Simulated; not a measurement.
Input of the run:

```
crystal:
  lattice:
    - [3.5779347355, 0.0, 0.0]
    - [0.0, 3.5779347355, 0.0]
    - [0.0, 0.0, 3.5779347355]
  atoms:
    - { symbol: Be, position: [0.0, 0.5, 0.5] }
    - { symbol: Be, position: [0.5, 0.5, 0.0] }
    - { symbol: Be, position: [0.5, 0.0, 0.5] }
    - { symbol: Zn, position: [0.0, 0.0, 0.0] }
    - { symbol: O, position: [0.5, 0.5, 0.5] }
basis:
  ecutwfc: 420
kpoints:
  mp_grid: { grid: [10, 10, 10] }
  band_path:
    path:
      - [[0.0, 0.0, 0.0], [0.0, 0.5, 0.0], [0.5, 0.5, 0.0], [0.0, 0.0, 0.0], [0.5, 0.5, 0.5], [0.0, 0.5, 0.0]]
      - [[0.5, 0.5, 0.5], [0.5, 0.5, 0.0]]
    npoints: 14
hamiltonian:
  xc: pbe
scf:
  occupations: { method: gaussian, width: 0.1 }
  n_extra_bands: 12
output:
  forces: true
  stress: true
  eigenvalues: true
  populations: true
  dos: { projected: true, de: 0.02, nscf_kmesh: { grid: [12, 12, 12] } }
  bader: true
  write_density: true
  write_potential: true
  elf: true
  volumetric_format: npy
```

Command:
```bash
dft run input.yaml --threads 1 --pin off --max-ram 2560MiB --backend cpu --events-out ev --progress --plain --runs-dir out
```

What will the band structure and density of states look like? The path is Γ–X–M–Γ–R–X|R–M.

A metal: 3 bands cross the Fermi level along this path. Bands cross the Fermi level on every line of the path. The density of states at the Fermi level is about 0.75 per eV and cell (mean within 0.25 eV), or 0.15 per atom.

The structure is an invented one, so it need not be a known or stable phase.

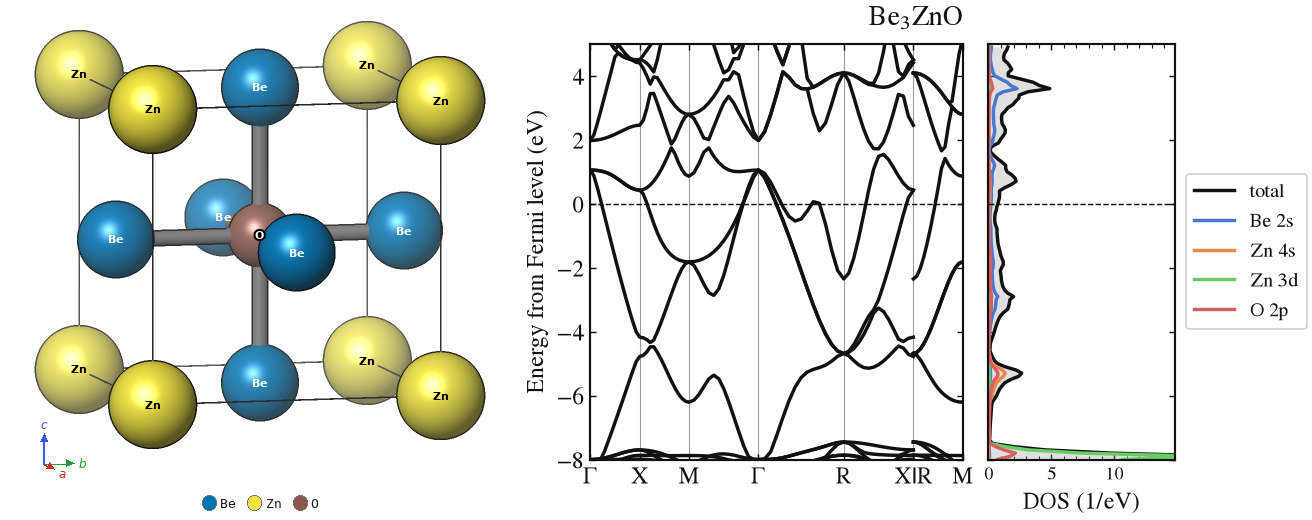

Band structure and density of states, beside the structure. Energies are counted from the Fermi level. The partial curves are projected on Löwdin-orthogonalised atomic shells; they sum to less than the total at higher energies, where shells without a projector contribute.

Cost: the PBE single point behind this (5 atoms in its input) needed 53 s (wall time) on one thread of Intel Xeon at 2.7 GHz, with a peak memory of 0.37 GiB. The host was shared with other jobs. The program was a development build.
